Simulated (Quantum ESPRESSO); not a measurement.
# BP (F-43m): functionals and potentials for phonons, part 2 of 4

Aim: how far do the phonons of BP (F-43m) hang on the functional and the potentials?

Quantum ESPRESSO 7.5; DFT LDA, scalar-relativistic, plane waves, PseudoDojo norm-conserving pseudopotentials.

So far. Step 2 (A probe with smearing): A gap of 1.3 eV opens on this mesh, so the crystal is taken as an insulator; the start stands at -5.5 GPa. Step 4 (Ground state): The cell stands at -0.046 GPa, close enough for phonons.

### Step 5. Zone-centre response

At q = 0 one unit cell holds all displacements; symmetry groups them into irreducible representations that are solved one by one. The response to a field gives ε∞ and the Born charges, which polar modes need.

ph.in

```
phonons
 &inputph
    prefix='x',
    outdir='./tmp',
    fildyn='g.dyn',
    tr2_ph=1.0d-18,
    epsil=.true.,
 /
0.000000000000 0.000000000000 0.000000000000
```

Run with:

```
$ OMP_NUM_THREADS=1 mpirun -n 4 ph.x -nk 4 -in ph.in > ph.out
```

Output:

```text
[banners, grids, parts of the stress and lines that vanish by symmetry left out]
[banner, memory and clock lines left out]
Program PHONON v.7.5

     ./tmp/x.save/

     IMPORTANT: XC functional enforced from input :
     Exchange-correlation= PW
                           (   1   4   0   0   0   0   0)
     Any further DFT definition will be discarded
     Please, verify this is what you really want

     G-vector sticks info

     Reading collected, re-writing distributed wavefunctions in ./tmp/

     Number and degeneracy of irreps per q-point
       N         xq(1)         xq(2)         xq(3)   N irreps
       1   0.000000000   0.000000000   0.000000000       2
        3   3

     Calculation of q =    0.0000000   0.0000000   0.0000000

     phonons

     bravais-lattice index     =            0
     lattice parameter (alat)  =       5.9958  a.u.
     unit-cell volume          =     152.4164 (a.u.)^3
     number of atoms/cell      =            2
     number of atomic types    =            2
     kinetic-energy cut-off    =      76.0000  Ry
     charge density cut-off    =     304.0000  Ry
     convergence threshold     =      1.0E-18
     beta                      =       0.7000
     number of iterations used =            4
     Exchange-correlation= PW
                           (   1   4   0   0   0   0   0)

     celldm(1)=    5.99582  celldm(2)=    0.00000  celldm(3)=    0.00000
     celldm(4)=    0.00000  celldm(5)=    0.00000  celldm(6)=    0.00000

     crystal axes: (cart. coord. in units of alat)
               a(1) = ( -0.7071  0.0000  0.7071 )
               a(2) = (  0.0000  0.7071  0.7071 )
               a(3) = ( -0.7071  0.7071  0.0000 )

     reciprocal axes: (cart. coord. in units 2 pi/alat)
               b(1) = ( -0.7071 -0.7071  0.7071 )
               b(2) = (  0.7071  0.7071  0.7071 )
               b(3) = ( -0.7071  0.7071 -0.7071 )

     Atoms inside the unit cell:

     Cartesian axes

     site n.  atom      mass           positions (alat units)
        1  B      10.8100   tau(    1) = (    0.00000    0.00000    0.00000  )
        2  P      30.9738   tau(    2) = (   -0.35355    0.35355    0.35355  )

     Computing dynamical matrix for
                    q = (   0.0000000   0.0000000   0.0000000 )

     25 Sym.Ops. (with q -> -q+G )

     G cutoff =  276.8291  (  13635 G-vectors)     FFT grid: ( 36, 36, 36)
     number of k points=    72
                       cart. coord. in units 2pi/alat
        k(    1) = (   0.0000000   0.0000000   0.0000000), wk =   0.0011574
        k(    2) = (  -0.0589256   0.0589256  -0.0589256), wk =   0.0092593
        k(    3) = (  -0.1178511   0.1178511  -0.1178511), wk =   0.0092593
        [... further k-points left out ...]

     PseudoPot. # 1 for B  read from file:
     ./pseudo/B.upf
     Pseudo is Norm-conserving + core correction, Zval =  3.0
     Using radial grid of 1498 points,  4 beta functions with:
                l(1) =   0
                l(2) =   0
                l(3) =   1
                l(4) =   1

     PseudoPot. # 2 for P  read from file:
     ./pseudo/P.upf
     Pseudo is Norm-conserving + core correction, Zval =  5.0
     Using radial grid of 1298 points,  6 beta functions with:
                l(1) =   0
                l(2) =   0
                l(3) =   1
                l(4) =   1
                l(5) =   2
                l(6) =   2

     Mode symmetry, T_d (-43m)  point group:

     Electric field:
     Dielectric constant
     Born effective charges as d Force / d E

     Atomic displacements:
     There are    2 irreducible representations

     Representation     1      3 modes -  To be done

     Representation     2      3 modes -  To be done

     Alpha used in Ewald sum =   2.8000

     Electric Fields Calculation

      iter #   1   av.it.:   6.8
      thresh= 1.000E-02 alpha_mix =  0.700 |ddv_scf|^2 =  1.155E-07

      iter #   2   av.it.:  11.7
      thresh= 3.399E-05 alpha_mix =  0.700 |ddv_scf|^2 =  2.127E-09

      iter #   3   av.it.:  11.8
      thresh= 4.612E-06 alpha_mix =  0.700 |ddv_scf|^2 =  4.839E-11

      iter #   4   av.it.:  12.0
      thresh= 6.956E-07 alpha_mix =  0.700 |ddv_scf|^2 =  2.366E-13

      iter #   5   av.it.:  11.4
      thresh= 4.864E-08 alpha_mix =  0.700 |ddv_scf|^2 =  1.157E-14

      iter #   6   av.it.:  11.4
      thresh= 1.075E-08 alpha_mix =  0.700 |ddv_scf|^2 =  4.652E-17

      iter #   7   av.it.:  11.6
      thresh= 6.820E-10 alpha_mix =  0.700 |ddv_scf|^2 =  1.034E-18

      iter #   8   av.it.:  11.7
      thresh= 1.017E-10 alpha_mix =  0.700 |ddv_scf|^2 =  2.953E-21

     End of electric fields calculation

          Dielectric constant in cartesian axis

          (       9.159409104       0.000000000       0.000000000 )
          (       0.000000000       9.159409104      -0.000000000 )
          (       0.000000000      -0.000000000       9.159409104 )

          Effective charges (d Force / dE) in cartesian axis without acoustic sum rule applied (asr)

           atom    1  B     Mean Z*:       -0.64511
      Ex  (       -0.64511       -0.00000       -0.00000 )
      Ey  (       -0.00000       -0.64511       -0.00000 )
      Ez  (        0.00000       -0.00000       -0.64511 )
           atom    2  P     Mean Z*:        0.64147
      Ex  (        0.64147        0.00000        0.00000 )
      Ey  (        0.00000        0.64147        0.00000 )
      Ez  (       -0.00000        0.00000        0.64147 )

          Effective charges Sum: Mean:       -0.00364
             -0.00364        0.00000       -0.00000
              0.00000       -0.00364       -0.00000
              0.00000       -0.00000       -0.00364

          Effective charges (d Force / dE) in cartesian axis with asr applied:
           atom    1  B     Mean Z*:       -0.64329
      E*x (       -0.64329       -0.00000       -0.00000 )
      E*y (       -0.00000       -0.64329       -0.00000 )
      E*z (        0.00000       -0.00000       -0.64329 )
           atom    2  P     Mean Z*:        0.64329
      E*x (        0.64329        0.00000        0.00000 )
      E*y (        0.00000        0.64329        0.00000 )
      E*z (       -0.00000        0.00000        0.64329 )

     Representation #   1 modes #   1   2   3

     Self-consistent Calculation

      iter #   1   av.it.:   6.7
      thresh= 1.000E-02 alpha_mix =  0.700 |ddv_scf|^2 =  4.138E-08

      iter #   2   av.it.:  11.8
      thresh= 2.034E-05 alpha_mix =  0.700 |ddv_scf|^2 =  9.425E-10

      iter #   3   av.it.:  11.7
      thresh= 3.070E-06 alpha_mix =  0.700 |ddv_scf|^2 =  6.043E-11

      iter #   4   av.it.:  11.5
      thresh= 7.774E-07 alpha_mix =  0.700 |ddv_scf|^2 =  1.532E-13

      iter #   5   av.it.:  11.6
      thresh= 3.914E-08 alpha_mix =  0.700 |ddv_scf|^2 =  5.700E-15

      iter #   6   av.it.:  12.0
      thresh= 7.550E-09 alpha_mix =  0.700 |ddv_scf|^2 =  1.403E-17

      iter #   7   av.it.:  11.9
      thresh= 3.746E-10 alpha_mix =  0.700 |ddv_scf|^2 =  5.876E-19

     End of self-consistent calculation

     Convergence has been achieved

     Representation #   2 modes #   4   5   6

     Self-consistent Calculation

      iter #   1   av.it.:   7.0
      thresh= 1.000E-02 alpha_mix =  0.700 |ddv_scf|^2 =  4.173E-08

      iter #   2   av.it.:  12.1
      thresh= 2.043E-05 alpha_mix =  0.700 |ddv_scf|^2 =  1.651E-10

      iter #   3   av.it.:  12.1
      thresh= 1.285E-06 alpha_mix =  0.700 |ddv_scf|^2 =  1.002E-11

      iter #   4   av.it.:  12.1
      thresh= 3.166E-07 alpha_mix =  0.700 |ddv_scf|^2 =  6.765E-14

      iter #   5   av.it.:  12.1
      thresh= 2.601E-08 alpha_mix =  0.700 |ddv_scf|^2 =  1.671E-15

      iter #   6   av.it.:  12.2
      thresh= 4.088E-09 alpha_mix =  0.700 |ddv_scf|^2 =  7.050E-18

      iter #   7   av.it.:  11.9
      thresh= 2.655E-10 alpha_mix =  0.700 |ddv_scf|^2 =  2.750E-19

     End of self-consistent calculation

     Convergence has been achieved

     Number of q in the star =    1
     List of q in the star:
          1   0.000000000   0.000000000   0.000000000

          Dielectric constant in cartesian axis

          (       9.159409104       0.000000000       0.000000000 )
          (       0.000000000       9.159409104      -0.000000000 )
          (       0.000000000      -0.000000000       9.159409104 )

          Effective charges (d Force / dE) in cartesian axis without acoustic sum rule applied (asr)

           atom    1  B     Mean Z*:       -0.64511
      Ex  (       -0.64511       -0.00000       -0.00000 )
      Ey  (       -0.00000       -0.64511       -0.00000 )
      Ez  (        0.00000       -0.00000       -0.64511 )
           atom    2  P     Mean Z*:        0.64147
      Ex  (        0.64147        0.00000        0.00000 )
      Ey  (        0.00000        0.64147        0.00000 )
      Ez  (       -0.00000        0.00000        0.64147 )

          Effective charges Sum: Mean:       -0.00364
             -0.00364        0.00000       -0.00000
              0.00000       -0.00364       -0.00000
              0.00000       -0.00000       -0.00364

          Effective charges (d Force / dE) in cartesian axis with asr applied:
           atom    1  B     Mean Z*:       -0.64329
      E*x (       -0.64329       -0.00000       -0.00000 )
      E*y (       -0.00000       -0.64329       -0.00000 )
      E*z (        0.00000       -0.00000       -0.64329 )
           atom    2  P     Mean Z*:        0.64329
      E*x (        0.64329        0.00000        0.00000 )
      E*y (        0.00000        0.64329        0.00000 )
      E*z (       -0.00000        0.00000        0.64329 )

     Diagonalizing the dynamical matrix

     q = (    0.000000000   0.000000000   0.000000000 )

 **************************************************************************
     freq (    1) =      -0.017120 [THz] =      -0.571060 [cm-1]
     freq (    2) =      -0.017120 [THz] =      -0.571060 [cm-1]
     freq (    3) =      -0.017120 [THz] =      -0.571060 [cm-1]
     freq (    4) =      24.618968 [THz] =     821.200364 [cm-1]
     freq (    5) =      24.618968 [THz] =     821.200364 [cm-1]
     freq (    6) =      24.618968 [THz] =     821.200364 [cm-1]
 **************************************************************************

     Mode symmetry, T_d (-43m)  point group:

     freq (   1-   3) =         -0.6  [cm-1]   --> T_2  G_15 P_4   I+R
     freq (   4-   6) =        821.2  [cm-1]   --> T_2  G_15 P_4   I+R
```

It took 65 s on 4 MPI ranks of Arm Neoverse V1, shared host.

This step gave:

```yaml
miss_of_the_charge_sum_rule: 0.003640 e
largest_acoustic_frequency_at_the_zone_centre_before_the_sum_rule: -0.57 cm⁻¹
highest_optical_zone_centre_mode_no_lo_to_term: 821.2 cm⁻¹
lowest_optical_zone_centre_mode: 821.2 cm⁻¹
mean_high_frequency_dielectric_constant: 9.159
largest_born_charge_in_size_third_of_the_trace: 0.6451 e
```

Born charge (rows field, columns displacement), before the sum rule (e), principal values of the symmetric part by kind of site:

| atom | atoms with these values | low | middle | high | mean |
| --- | --- | --- | --- | --- | --- |
| B1 | 1 | -0.6451 | -0.6451 | -0.6451 | -0.6451 |
| P2 | 1 | 0.6415 | 0.6415 | 0.6415 | 0.6415 |

In full for P2:

```
0.6415 0.0000 0.0000
0.0000 0.6415 0.0000
0.0000 0.0000 0.6415
```

High-frequency dielectric tensor:

```
9.16 0.00 0.00
0.00 9.16 0.00
0.00 0.00 9.16
```

The acoustic modes at Γ come out as far as 0.6 cm⁻¹ from zero, where they should vanish, a small numerical error; the Born charges miss their sum rule by 0.0036 e, which is good.

### Step 6. Zone-centre analysis

A rigid shift of the crystal must cost nothing, but grids and finite bases break this; the acoustic sum rule is imposed before the matrix is diagonalised again. With Born charges the intensities follow, and the static dielectric tensor.

dynmat.in

```
 &input
    fildyn='g.dyn',
    asr='simple',
    fileig='dynmat.eig',
    lperm=.true.,
 /
```

Run with:

```
$ dynmat.x -in dynmat.in > dynmat.out
```

Output:

```text
[banner, memory and clock lines left out]
Program DYNMAT v.7.5

     Reading Dynamical Matrix from file g.dyn
     ...Force constants read
     ...epsilon and Z* read
     A direction for q was not specified:TO-LO splitting will be absent

     Polarizability (A^3 units)
     multiply by 0.268831 for Clausius-Mossotti correction
        14.665067    0.000000    0.000000
         0.000000   14.665067   -0.000000
         0.000000   -0.000000   14.665067

     IR activities are in (D/A)^2/amu units

# mode   [cm-1]    [THz]      IR
    1      0.00    0.0000    0.0000
    2      0.00    0.0000    0.0000
    3      0.00    0.0000    0.0000
    4    821.20   24.6190    1.1914
    5    821.20   24.6190    1.1914
    6    821.20   24.6190    1.1914

Electronic dielectric permittivity tensor (relative, adimensional)
         9.159409    0.000000    0.000000
         0.000000    9.159409   -0.000000
         0.000000   -0.000000    9.159409

 ... with zone-center polar mode contributions
         9.326244    0.000000    0.000000
         0.000000    9.326244    0.000000
         0.000000    0.000000    9.326244
```

It took 0.46 s on 1 thread.

Read from the output:

```
mean static dielectric constant : 9.326
```

Unit eigenvectors of the mass-weighted matrix after the sum rule; no LO-TO term. The modes at Γ (shares of kinetic energy by element, %):

| mode | frequency (cm⁻¹) | symmetry | B % | P % |
| --- | --- | --- | --- | --- |
| 1 | 0.0 | acoustic | 26 | 74 |
| 2 | 0.0 | acoustic | 26 | 74 |
| 3 | 0.0 | acoustic | 26 | 74 |
| 4 | 821.2 | T2 | 74 | 26 |
| 5 | 821.2 | T2 | 74 | 26 |
| 6 | 821.2 | T2 | 74 | 26 |

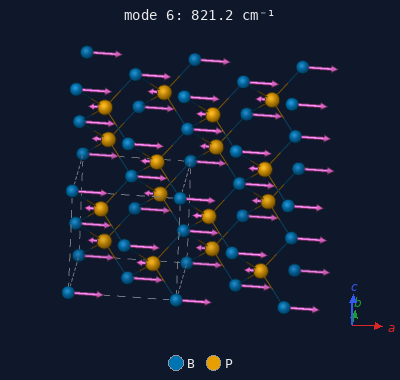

Displacement patterns of mode 6 at Γ; arrows are exaggerated. Bonds to atoms that aren't drawn are left out. 2×1×2 conventional cells are drawn. Some periodic images of atoms are drawn too.

Degenerate modes summed, no LO-TO term. Lines of the infrared spectrum (strongest = 100):

| position (cm⁻¹) | lines merged | label | IR intensity, relative |
| --- | --- | --- | --- |
| 821 | 3 | T2 | 100 |

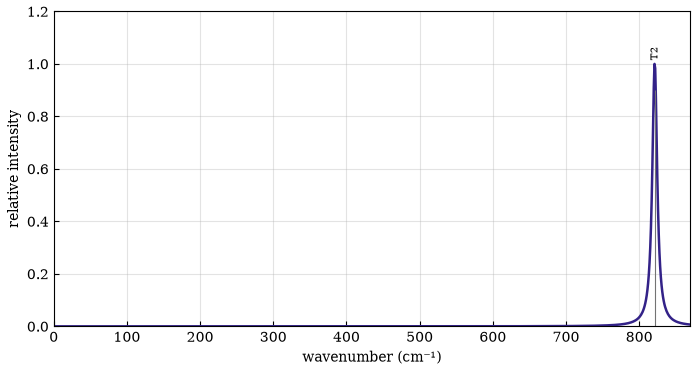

The infrared spectrum, broadened with Lorentzians of width 8 cm⁻¹; bars mark the lines.

Static dielectric tensor (ions relaxed, fixed cell):

```
9.33 0.00 0.00
0.00 9.33 0.00
0.00 0.00 9.33
```

The rule moves no optical mode by more than 0.1 cm⁻¹.

### Step 7. Modes along a direction of q (1 0 0)

A longitudinal polar mode sets up a macroscopic field that stiffens it; the term hangs on the direction from which q goes to zero.

dynmat.in

```
 &input
    fildyn='g.dyn',
    asr='simple',
    fileig='dynmat.eig',
    q(1)=1.0,
    q(2)=0.0,
    q(3)=0.0,
 /
```

Run with:

```
$ dynmat.x -in dynmat.in > dynmat.out
```

Output:

```text
[banner, memory and clock lines left out]
Program DYNMAT v.7.5

     Reading Dynamical Matrix from file g.dyn
     ...Force constants read
     ...epsilon and Z* read

     Polarizability (A^3 units)
     multiply by 0.268831 for Clausius-Mossotti correction
        14.665067    0.000000    0.000000
         0.000000   14.665067   -0.000000
         0.000000   -0.000000   14.665067

     IR activities are in (D/A)^2/amu units

# mode   [cm-1]    [THz]      IR
    1      0.00    0.0000    0.0000
    2      0.00    0.0000    0.0000
    3      0.00    0.0000    0.0000
    4    821.20   24.6190    1.1914
    5    821.20   24.6190    1.1914
    6    828.65   24.8422    1.1914
```

The job ended after 0.45 s (1 thread).

Read from the output:

```
highest mode moved by the LO-TO term : 828.6 cm⁻¹
```

Zone-centre frequencies as printed; negative means imaginary. Modes:

| mode | frequency (cm⁻¹) |
| --- | --- |
| 1 | 0 |
| 2 | 0 |
| 3 | 0 |
| 4 | 821.2 |
| 5 | 821.2 |
| 6 | 828.6 |

The field moves one mode, from 821 to 829 cm⁻¹; the others stay.

### Step 8. Relaxation, PBE, PseudoDojo NC

Each level has its own equilibrium cell, and frequencies belong to that cell.

The potential files change with the level, under the same file names as before.

This step: DFT PBE, scalar-relativistic, plane waves, PseudoDojo norm-conserving pseudopotentials (Quantum ESPRESSO 7.5).

relax.in

```
 &control
    calculation='vc-relax',
    prefix='x',
    outdir='./tmp',
    pseudo_dir='./pseudo',
    tprnfor=.true.,
    tstress=.true.,
    forc_conv_thr=2.0d-05,
    etot_conv_thr=1.0d-07,
    nstep=40,
 /
 &system
    ibrav=0,
    nat=2,
    ntyp=2,
    ecutwfc=91,
    occupations='fixed',
    nbnd=6,
 /
 &electrons
    conv_thr=1.0d-11,
    mixing_beta=0.7,
    electron_maxstep=100,
 /
 &ions
 /
 &cell
    press_conv_thr=0.2,
 /
ATOMIC_SPECIES
 B      10.8100  B.upf
 P      30.9738  P.upf
CELL_PARAMETERS angstrom
    -2.243546484    0.000000000    2.243546484
     0.000000000    2.243546484    2.243546484
    -2.243546484    2.243546484    0.000000000
ATOMIC_POSITIONS crystal
 B      0.000000000   0.000000000   0.000000000
 P      0.250000000   0.250000000   0.250000000
K_POINTS automatic
 10 10 10 0 0 0
```

Run with:

```
$ OMP_NUM_THREADS=1 mpirun -n 4 pw.x -nk 4 -in relax.in > relax.out
```

Output:

```text
[banners, grids, parts of the stress and lines that vanish by symmetry left out]
[banner, memory and clock lines left out]
Program PWSCF v.7.5

[...]
kinetic-energy cutoff     =      91.0000  Ry
     charge density cutoff     =     364.0000  Ry
     scf convergence threshold =      1.0E-11
[...]
energy convergence thresh.=      1.0E-07
     force convergence thresh. =      2.0E-05
     press convergence thresh. =      2.0E-01
     Exchange-correlation= PBE
                           (   1   4   3   4   0   0   0)
[...]
24 Sym. Ops. (no inversion) found
[...]
number of k points=    47
[...]
End of self-consistent calculation
[...]
highest occupied, lowest unoccupied level (ev):     9.7051   10.9118
!    total energy              =     -19.79236943 Ry
[...]
convergence has been achieved in  11 iterations
[...]
press convergence thresh. =      2.0E-01
     Exchange-correlation= PBE
                           (   1   4   3   4   0   0   0)
[...]
24 Sym. Ops. (no inversion) found
[...]
number of k points=    47
[...]
c_bands:  1 eigenvalues not converged
     c_bands:  1 eigenvalues not converged
     c_bands:  1 eigenvalues not converged
     c_bands:  1 eigenvalues not converged
     c_bands:  2 eigenvalues not converged
[...]
End of self-consistent calculation
[...]
highest occupied, lowest unoccupied level (ev):     9.1568   10.4165
!    total energy              =     -19.79379569 Ry
[...]
convergence has been achieved in  12 iterations
[...]
atom    1 type  1   force =    -0.00000000   -0.00000000    0.00000000
     atom    2 type  2   force =    -0.00000000    0.00000000   -0.00000000
     Total force =     0.000000     Total SCF correction =     0.000000
[...]
total   stress  (Ry/bohr**3)                   (kbar)     P=       -0.01
[...]
XML data file, charge density, pseudopotentials, collected wavefunctions
```

Elapsed: 20 s, on 4 MPI ranks; 78 s of CPU time.

Step by step:

| step | energy less that of the first step (eV) | largest force (eV/Å) | pressure (GPa) | volume (Å³) |
| --- | --- | --- | --- | --- |
| 1 | 0.0000 | 0.0000 | 6.95 | 22.59 |
| 2 | -0.0191 | 0.0000 | 0.77 | 23.40 |
| 3 | -0.0194 | 0.0000 | 0.04 | 23.50 |
| 4 | -0.0194 | 0.0000 | 0.00 | 23.51 |
| 5 | -0.0194 | 0.0000 | 0.00 | 23.51 |

| conventional cell, symmetrised | before | after | change |
| --- | --- | --- | --- |
| a (Å) | 4.487 | 4.547 | +1.3 % |
| b (Å) | 4.487 | 4.547 | +1.3 % |
| c (Å) | 4.487 | 4.547 | +1.3 % |
| volume (Å³/atom) | 11.29 | 11.75 | +4.1 % |

Final coordinates:

```xyz
2
Lattice="-2.2736 0.0000 2.2736 0.0000 2.2736 2.2736 -2.2736 2.2736 0.0000" Properties=species:S:1:pos:R:3 pbc="T T T"
B     0.0000    0.0000    0.0000
P    -1.1368    1.1368    1.1368
```

This step gave:

* volume per atom: 11.75 Å³
* pressure: -0.001 GPa
* gap on the k-mesh: 1.260 eV

The volume changes by +4.1 % from the cell with which this run began.

(Continued in part 3 of 4.)

[Host names and launcher messages were left out of these logs when they were recorded.]

[Logs are printed without paths, hosts, clocks, repeated set-up lines and the standing remarks that a program may print on its own settings, such as how far it seeks lower states.]

[Hosts, paths, dates, database ids (printed as entryN), source tags and the programs' standing remarks are cut or masked in the printed files.]
